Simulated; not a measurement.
**Optical response of GaP**

What colour and refractive index does GaP have at this level of theory?

Calculated with an electronic-structure code; DFT, PBE, plane-wave PAW, default files, scalar-relativistic, independent-particle optical response without local fields.

**1. Set-up**

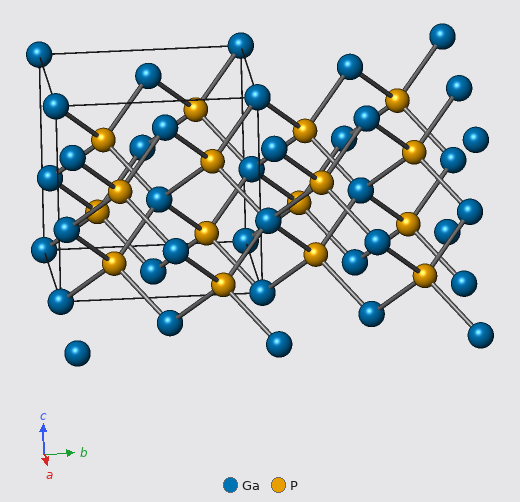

Start, viewed slightly off an axis; gallium blue, phosphorus orange. 2×2×1 cells are drawn. This picture shows the conventional cell, with its axes. Bonds to atoms that aren't drawn are left out. Some periodic images of atoms are drawn too.

**2. Ground state and bands**

The self-consistent density comes first; it also tells whether there is a gap, which decides the occupations and the need for a Drude term.

This step: DFT, PBE, plane-wave PAW, default files, scalar-relativistic, ground state.

Contents of input.yaml:

```yaml
crystal:
  lattice:
    - [0.0, 2.72525, 2.72525]
    - [2.72525, 0.0, 2.72525]
    - [2.72525, 2.72525, 0.0]
  atoms:
    - { symbol: Ga, position: [0.0, 0.0, 0.0] }
    - { symbol: P, position: [0.75, 0.75, 0.75] }
kpoints:
  mp_grid: { grid: [7, 7, 7] }
  band_path:
    path:
      - [[0.0, 0.0, 0.0], [0.5, 0.0, 0.5], [0.5, 0.25, 0.75], [0.375, 0.375, 0.75], [0.0, 0.0, 0.0], [0.5, 0.5, 0.5], [0.625, 0.25, 0.625], [0.5, 0.25, 0.75], [0.5, 0.5, 0.5], [0.375, 0.375, 0.75]]
      - [[0.625, 0.25, 0.625], [0.5, 0.0, 0.5]]
    npoints: 6
scf:
  occupations: { method: fermi_dirac, width: 0.05 }
  n_extra_bands: 6
hamiltonian:
  xc: pbe
  pseudopotentials: { kind: paw }
output:
  forces: true
  stress: true
  populations: true
  write_bands: true
  write_density: true
  write_potential: true
  elf: true
  volumetric_format: npy
```

Started as:

```console
> dft run input.yaml --threads 4 --pin off --max-ram 8192MiB --backend cpu --events-out ev --progress --plain --runs-dir out
```

Numbers of over 12 decimals in the logs are rounded to 6 here.

The program printed:

```text
scf.n_extra_bands = 6 over 9 filled bands (N_el = 18.0): the run solves 15 bands
Engine: dft, x86_64-unknown-linux-gnu
Pseudopotentials: kind: paw
Pseudopotential: Ga, paw, valence charge 13, recommended cutoff 420 eV (normal), Ga.paw
Pseudopotential: P, paw, valence charge 5, recommended cutoff 420 eV (normal), P.paw
Functional definition: PBE
  parameter kappa = 0.804
  parameter beta = 0.066725
  exchange = pbe_x(kappa = kappa, mu = beta*pi^2/3)
  correlation = pbe_c(beta = beta)
Crystal: 2 atoms, lattice volume = 40.481 Å³
Basis set: ecut = 420 eV, 749 PW (Γ), exchange–correlation on 54×54×54 points (8 copies of the dense FFT grid, shifted against one another)
Bands: 15, of which v1, the nominal top of the filled ones, is band 9 counted from 1 (8 counted from 0)
Symmetry: 24 space group operations
Space group: F-43m (ITA 216), of the structure as read, at distance tolerance 3.4e-5 Å
k-points: 20 of 343 (time reversal used)
Non-local potential: Ga, projectors of the file, l = 0: 2, l = 1: 2, l = 2: 3, l = 3: 1
Non-local potential: P, projectors of the file, l = 0: 2, l = 1: 2, l = 2: 2
PAW form: soft (Blöchl's): semilocal exchange-correlation on the pseudo side does not see the compensation charge
PAW one-centre angular grid: Ga, 590 points (default); XC on 64 Gauss nodes
PAW one-centre angular grid: P, 110 points (default); XC on 64 Gauss nodes
Initial density: superposition of atomic densities (neutral atoms: chi_scale 0, normalization atom), corrected by the library's trained network
Initial wavefunctions: pseudopotential atomic-orbital guess
Functional: x = pbe(κ = 0.804, μ = 0.219515), c = pbe(β = 0.066725)
SCF iter   1: F=—  HF=-4539.545079 eV  |F-HF|=—  |Δ(HF+E_count)|=         —  Δρ=1.90e-3  dr2=1.48e-3  ethr=1.77e-3  ⟨swp⟩=6.2  Hψ=1904  notcnv=0  defer=1
preconditioner: auto → none  [insulator: Δε(μ)=1.580 eV  Ē_g=17.205 eV  σ=0.050 eV  W_gap=1.00  n_scr=14 (ndim 8)  ℏωp=24.8 eV  f_vac=0.011  D(μ)=0.00/eV (n_scr^D=0)  ε∞_Penn≈3.1]
SCF iter   2: F=—  HF=-4539.544646 eV  |F-HF|=—  |Δ(HF+E_count)|=   4.33e-4  Δρ=1.82e-3  dr2=8.53e-4  ethr=8.20e-6  ⟨swp⟩=2.2  Hψ=682  notcnv=0  defer=18
SCF iter   3: F=—  HF=-4539.544191 eV  |F-HF|=—  |Δ(HF+E_count)|=   4.55e-4  Δρ=7.51e-4  dr2=1.45e-4  ethr=4.74e-6  ⟨swp⟩=2.0  Hψ=380  notcnv=0  defer=18
SCF iter   4: F=—  HF=-4539.544224 eV  |F-HF|=—  |Δ(HF+E_count)|=   3.34e-5  Δρ=3.43e-4  dr2=2.42e-5  ethr=8.04e-7  ⟨swp⟩=2.0  Hψ=454  notcnv=0  defer=18
SCF iter   5: F=—  HF=-4539.544218 eV  |F-HF|=—  |Δ(HF+E_count)|=   6.12e-6  Δρ=9.95e-5  dr2=3.08e-6  ethr=1.34e-7  ⟨swp⟩=2.0  Hψ=432  notcnv=0  defer=18
SCF iter   6: F=—  HF=-4539.544218 eV  |F-HF|=—  |Δ(HF+E_count)|=   3.50e-7  Δρ=6.26e-5  dr2=7.90e-7  ethr=1.71e-8  ⟨swp⟩=2.9  Hψ=466  notcnv=0  defer=18
SCF iter   7: F=-4539.544218 eV  HF=-4539.544218 eV  |F-HF|=5.56e-8  |Δ(HF+E_count)|=   2.83e-7  Δρ=1.55e-5  dr2=4.59e-8  ethr=5.56e-10  ⟨swp⟩=12.8  Hψ=2378  notcnv=0
SCF 1 converged in 7 iterations: F = -4539.544218 eV  dr2 = 4.59e-8
  greatest PAW one-centre occupation: 0.994 electrons in one spin orbital (limit 2), on the Ga atom at site 0 (counted from 0), in its partial waves of l = 2
NSCF: frozen V_eff on 62 k-points
SCF converged after 7 iterations
Free energy (F): -4539.544218 eV
Harris-Foulkes:  -4539.544218 eV  (|F-HF|=5.56e-8)
Internal energy: -4539.544218 eV  (E = F + TS)
E sigma→0 (E₀):  -4539.544218 eV
Fermi energy:    7.863518 eV
--- Per-component energies (eV) ---
  E_band       = -58.210604
  E_kinetic    = 186.331563
  E_local      = -2200.483562  (includes V_loc(G=0)·N_el)
  E_nonlocal   = 458.841738
  E_hartree    = 1017.572002
  E_xc         = -130.787491
  E_vxc        = -119.040425  (∫ρ·V_xc dr)
  E_paw        = -2558.373419  (= ΣΔE_a)
  E_vpaw       = -418.991144  (= ΣTr[D̂ρ^β])
  E_aug_tail   = -0.000104  (compensation charges beyond the density's cutoff)
  E_ewald      = -1312.644944
  E_smearing   = -0.000000  (= −TS)
  E_closure    = 0.000000  (closes the sum)
  Σ components = -4539.544218   (vs F -4539.544218, Δ=0.00e0)
--- Forces (eV/Å), atoms counted from 1 ---
  atom   1  Ga    -0.00000000     0.00000000    -0.00000000
  atom   2  P      0.00000000    -0.00000000     0.00000000
  max |Σ_I F_I| component: 5.55e-17 eV/Å
--- Stress (GPa, compression-positive) ---
        2.509852       0.000000      -0.000000
        0.000000       2.509852       0.000000
       -0.000000       0.000000       2.509852
  P = ⅓ Tr σ = 2.5099 GPa (25.099 kbar)
--- Band table (eV; the first three rows and the last of 20) ---
  k-point 0: bands = [... 5 lower, -5.4049, 7.0878, 7.0878, 7.0878, 8.9157, 10.9716, 10.9716, 10.9716, ... 2 higher]
  k-point 1: bands = [... 5 lower, -5.1415, 5.1360, 6.7992, 6.7992, 9.5383, 11.4059, 11.4059, 11.7779, ... 2 higher]
  k-point 2: bands = [... 5 lower, -4.4115, 2.6147, 6.3116, 6.3116, 9.1262, 11.8835, 11.8835, 14.0040, ... 2 higher]
  k-point 19: bands = [... 5 lower, -2.4563, 0.6014, 3.2078, 4.2913, 10.6250, 12.4021, 13.4390, 14.1338, ... 2 higher]
--- Löwdin populations: 2 sites ---
  site symbol       q [e]
     0     Ga     12.9488
     1      P      5.0004
  spilling = 0.002822 (of n_electrons = 18.000000)
```

Run time: 7 s. Hardware: 4 threads of AMD EPYC 7R13 (Zen 3), shared host; peak memory 0.46 GiB.

Read-outs, printed or worked out from the files:

* free energy: -4539.5442 eV
* Fermi energy: 7.864 eV
* gap by band count: 1.591 eV
* electrons: 18
* symmetry operations: 24
* pressure: 2.510 GPa
* volume: 40.48 Å³
* gap on the path: 1.592 eV
* least direct gap on the path: 1.828 eV

There is a gap, 1.59 eV on the path, so no carriers' term is needed. The cell is left with a pressure of 2.5 GPa, as it stands unrelaxed at this level.

Electronic bands along the path, in eV, zero at the Fermi level; v1 is the highest filled band, c1 the lowest empty one:

```csv
point,v4,v3,v2,v1,c1,c2,c3,c4
Γ,-13.27,-0.78,-0.78,-0.78,1.05,3.11,3.11,3.11
X,-10.30,-7.53,-3.46,-3.46,0.88,1.05,9.80,9.80
W,-10.21,-7.33,-4.35,-4.20,3.92,4.09,5.33,5.37
K,-10.34,-7.32,-4.71,-3.03,1.41,4.02,7.45,7.48
Γ,-13.27,-0.78,-0.78,-0.78,1.05,3.11,3.11,3.11
L,-11.20,-7.41,-1.89,-1.89,0.90,3.94,3.94,7.50
U,-10.34,-7.32,-4.71,-3.03,1.41,4.02,7.45,7.48
W,-10.21,-7.33,-4.35,-4.20,3.92,4.09,5.33,5.37
L,-11.20,-7.41,-1.89,-1.89,0.90,3.94,3.94,7.50
K,-10.34,-7.32,-4.71,-3.03,1.41,4.02,7.45,7.48
jump to U,-10.34,-7.32,-4.71,-3.03,1.41,4.02,7.45,7.48
X,-10.30,-7.53,-3.46,-3.46,0.88,1.05,9.80,9.80
```

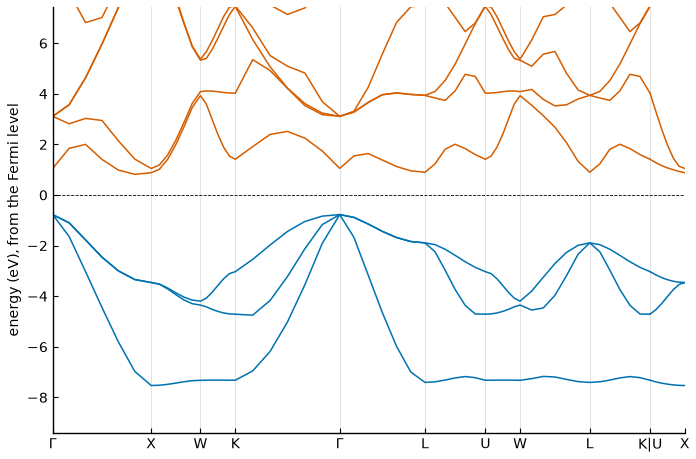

Electronic bands along the path; lines of filled and empty bands in two colours.

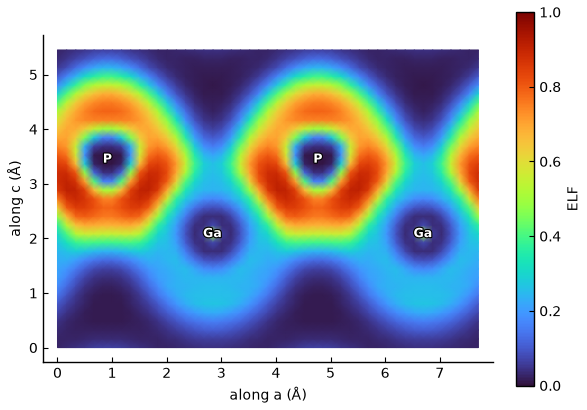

ELF in the ac plane of a cell with a along [110], b along [-110] and c along [001] of the cube at fractional y = 0.000, with atoms of Ga and P within 0.2 Å of it. It is the smooth field of the valence electrons, not physical close to the nuclei. The map starts off the cell's origin, so that atoms lie inside it.

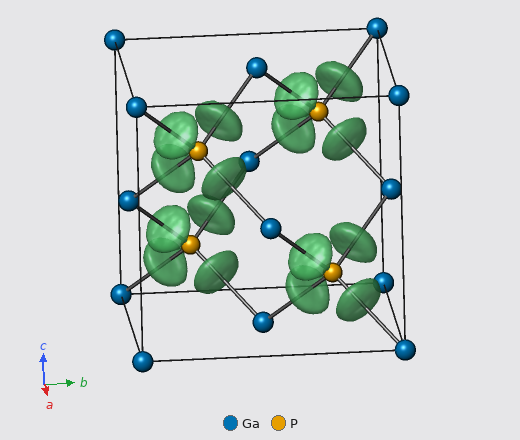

Surface of ELF = 0.83. Bonds to atoms that aren't drawn are left out.

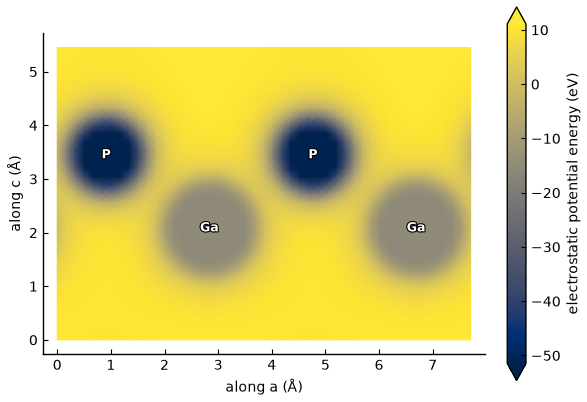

Electrostatic potential energy in the ac plane of a cell with a along [110], b along [-110] and c along [001] of the cube at fractional y = 0.000, with atoms of Ga and P within 0.2 Å of it. With pseudopotentials it is smooth inside the atoms' cores, unlike the true potential. The map starts off the cell's origin, so that atoms lie inside it.

**3. Spectrum**

The spectrum is a sum over vertical transitions between filled and empty bands at the fixed density, so many empty bands are needed.

This step: DFT, PBE, plane-wave PAW, default files, scalar-relativistic, independent-particle optical response without local fields.

input.yaml, the sections that differ from step 2:

```yaml
kpoints:
  mp_grid: { grid: [7, 7, 7] }
scf:
  occupations: { method: fixed }
output:
  optics:
    e_range: [0, 20]
    de: 0.05
    sigma: 0.15
    nscf_kmesh: { grid: [8, 8, 8] }
    bands: { spectra_wanted_up_to: 20 }
# crystal, hamiltonian: as in step 2
```

The program printed:

```text
[...]
Crystal: 2 atoms, lattice volume = 40.481 Å³
Basis set: ecut = 420 eV, 749 PW (Γ)
Bands: 13, of which v1, the nominal top of the filled ones, is band 9 counted from 1 (8 counted from 0)
Symmetry: 24 space group operations
[...]
k-points: 20 of 343 (time reversal used)
[...]
SCF iter   1: F=—  HF=-4539.545163 eV  |F-HF|=—  |Δ(HF+E_count)|=         —  Δρ=1.51e-3  dr2=1.18e-3  ethr=1.77e-3  ⟨swp⟩=5.0  Hψ=1374  notcnv=0  defer=35
[...]
SCF iter   9: F=-4539.544212 eV  HF=-4539.544212 eV  |F-HF|=1.00e-11  |Δ(HF+E_count)|=  1.91e-11  Δρ=2.03e-7  dr2=7.82e-12  ethr=1.00e-12  ⟨swp⟩=6.3  Hψ=1352  notcnv=0
SCF 1 converged in 9 iterations: F = -4539.544212 eV  dr2 = 7.82e-12
[...]
NSCF: frozen V_eff on 29 k-points
output.optics: what the bands over the 30 summed would add to eps1, eps2 and the energy-loss function is held between a lower and an upper bound (7 Lanczos steps). eps1, eps2 and their loss function (loss_summed_bands) are given on every row as the summed bands alone make them. Along an axis, on a row where the two bounds hold the loss function to about 1 % of the greater of itself and 0.5 % of |1/eps|, its cell (loss_completed) is given, with the completed eps1 and eps2 that it is formed of (a cell that is left empty reads nan in the table and null in the record). The two bounds hold it so along every axis on all 401 rows up to 20.000 eV. [rest of the remark cut]
SCF converged after 9 iterations
Free energy (F): -4539.544212 eV
[...]
Internal energy: -4539.544212 eV  (E = F + TS)
E sigma→0 (E₀):  -4539.544212 eV
Fermi energy:    7.087828 eV
[...]
--- Band table (eV; the first three rows and the last of 20) ---
  k-point 0: bands = [... 5 lower, -5.4049, 7.0878, 7.0878, 7.0878, 8.9157, 10.9716, 10.9716, 10.9716]
  k-point 1: bands = [... 5 lower, -5.1414, 5.1360, 6.7992, 6.7992, 9.5384, 11.4059, 11.4059, 11.7779]
  k-point 2: bands = [... 5 lower, -4.4115, 2.6147, 6.3116, 6.3116, 9.1263, 11.8835, 11.8835, 14.0040]
  k-point 19: bands = [... 5 lower, -2.4562, 0.6014, 3.2078, 4.2914, 10.6250, 12.4021, 13.4391, 14.1338]
```

Run time: 3.5 s. Hardware: 4 threads; peak memory 0.61 GiB; 12 s of CPU time.

Numbers from this step:

```
electronic dielectric constant ε∞, mean over x, y and z (by symmetry where fewer were run)                                                          : 10.90
absorption onset, first axis (α over 10⁴ cm⁻¹, or the direct gap if that lies higher)                                                               : 1.906 eV
main peak of Im epsilon, first axis                                                                                                                 : 4.480 eV
centre of weight of the strongest loss peak in the window                                                                                           : 15.98 eV
photocurrent from vertical transitions in a film 500 nm thick on a perfect mirror (two passes), AM1.5G, no front reflection, all carriers collected : 16.70 mA/cm²
least direct gap on the mesh                                                                                                                        : 1.828 eV
bands summed                                                                                                                                        : 30
spectra valid up to                                                                                                                                 : 29.05 eV
program's estimate of the k-sum error in Im epsilon                                                                                                 : 0.35 %
electrons in the f-sum                                                                                                                              : 8.717
```

The Im ε, any direction has structure finer than the step of the table below, so its rows give means over 1 eV, whole bins alone (the curve runs from 0 to 20 eV). Peaks (eV: height): 4.5: 37.3.

Table of Im ε, any direction by photon energy; means over each step:

```csv
photon energy (eV),"Im ε, any direction"
1,0
2,0.660
3,9.89
4,19.8
5,17.9
6,10.1
7,4.72
8,2.71
9,2.16
10,1.42
11,0.905
12,0.611
13,0.437
14,0.323
15,0.226
16,0.191
17,0.231
18,0.192
19,0.225
```

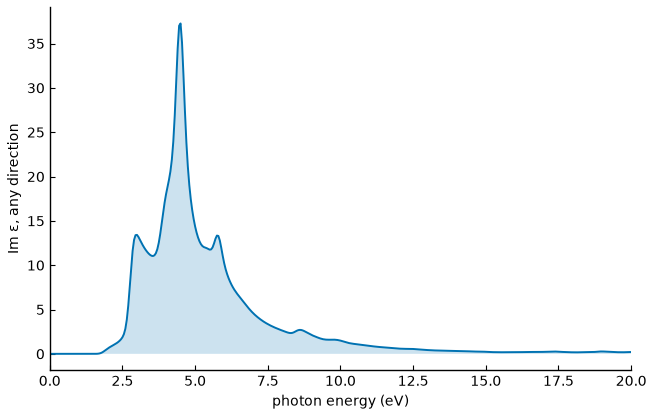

Im ε, any direction, plotted against photon energy.

The Re ε, any direction by photon energy:

```csv
photon energy (eV),"Re ε, any direction"
0,10.9
1,11.6
2,14.7
3,16.9
4,17.1
5,-7.08
6,-7.65
7,-5.44
8,-3.51
9,-2.86
10,-2.14
11,-1.59
12,-1.09
13,-0.755
14,-0.438
15,-0.231
16,0.0260
17,0.183
18,0.240
19,0.330
20,0.398
```

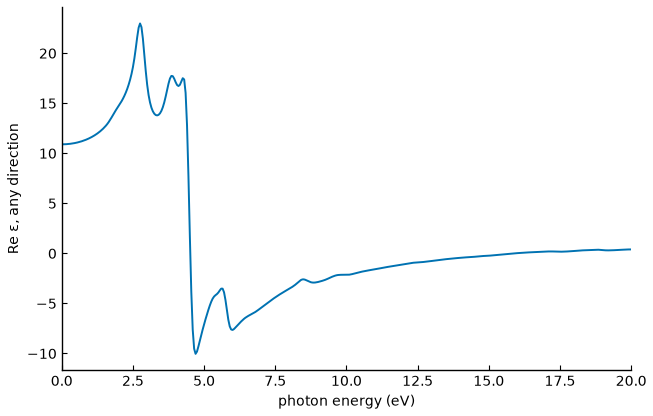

Re ε, any direction against photon energy.

The refractive index n and extinction k by photon energy:

```csv
photon energy (eV),n,k
0,3.30,0
2,3.84,0.0803
4,4.58,1.97
6,1.60,3.20
8,0.659,1.99
10,0.484,1.54
12,0.275,1.08
14,0.230,0.701
16,0.328,0.286
18,0.517,0.168
20,0.650,0.159
```

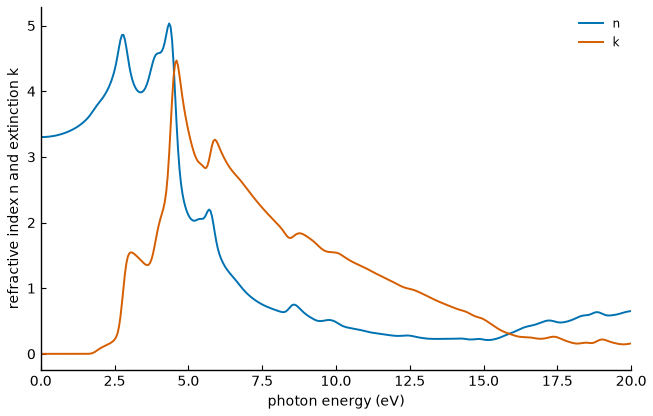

Refractive index n and extinction k, plotted against photon energy.

Values under 1 per cm are given as 1. Table of absorption coefficient, any direction by photon energy:

```csv
photon energy (eV),"absorption coefficient, any direction (1/cm)"
0.00,1
2.00,16270
4.00,8.0e5
6.00,1.9e6
8.00,1.6e6
10.00,1.6e6
12.00,1.3e6
14.00,9.9e5
16.00,4.6e5
18.00,3.1e5
20.00,3.2e5
```

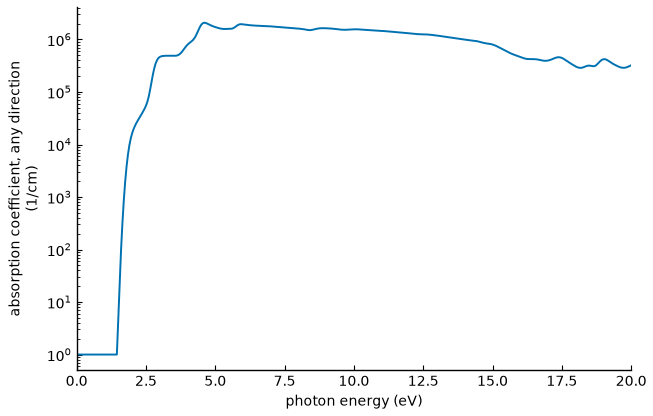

Absorption coefficient, any direction, plotted against photon energy.

The loss function −Im 1/ε at q → 0, any direction by energy loss; read off at these points:

```csv
energy loss (eV),"loss function −Im 1/ε at q → 0, any direction"
1.0,0
2.0,0.00283
3.0,0.0289
4.0,0.0292
5.0,0.0560
6.0,0.0627
7.0,0.0906
8.0,0.136
9.0,0.168
10.0,0.219
11.0,0.270
12.0,0.386
13.0,0.567
14.0,1.09
15.0,2.16
15.8,5.35
16.0,5.23
17.0,2.67
18.0,1.98
19.0,1.48
20.0,1.03
```

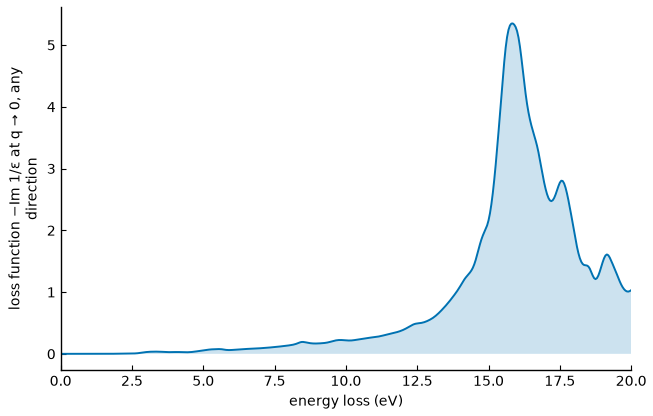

Loss function −Im 1/ε at q → 0, any direction, plotted against energy loss.

At chosen wavelengths:

```csv
wavelength (nm),n,k,R (%),1/α
1550,3.36,0.000,29.3,over 1 mm
800,3.57,0.000,31.6,429 µm
450,4.86,0.796,44.4,45 nm
405,4.25,1.545,43.2,21 nm
365,3.98,1.422,40.7,20 nm
248,2.12,3.400,60.2,5.8 nm
193,1.22,2.823,62.2,5.4 nm
```

Rows near the edge hang on the gap, which this functional as a rule makes too small, and phonon-assisted absorption is left out.

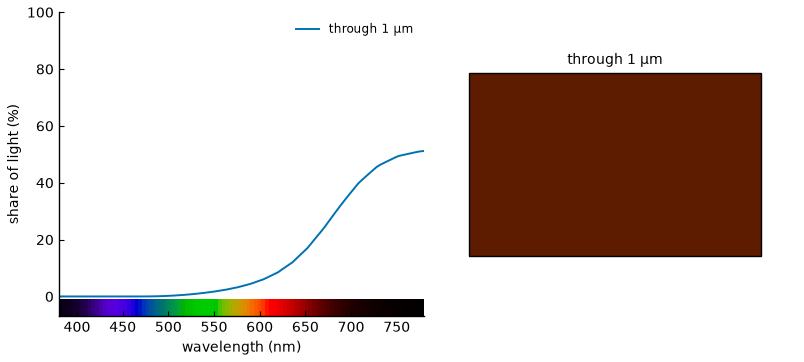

Light through 1 µm across the visible range, with the colour that it makes of daylight (sRGB).

A film 1 µm thick would pass 3 % of daylight and look orange, dark in transmission (x = 0.606, y = 0.390). A larger true gap would move the edge to shorter wavelengths and change the colour.

The f-sum over the summed bands holds 8.7 of the cell's 18 electrons outside the frozen cores, 10 of which lie in bands more than 12 eV below the Fermi level, whose transitions come at higher energies. Up to 20 eV the strength has a mean oscillator energy of 5.1 eV, close to the main peak.

[end of part 1 of 2]

[Logs are printed without paths, hosts, clocks, repeated set-up lines and the standing remarks that a program may print on its own settings, such as how far it seeks lower states.]

[Hosts, paths, dates, database ids (printed as entryN), source tags and the programs' standing remarks are cut or masked in the printed files.]
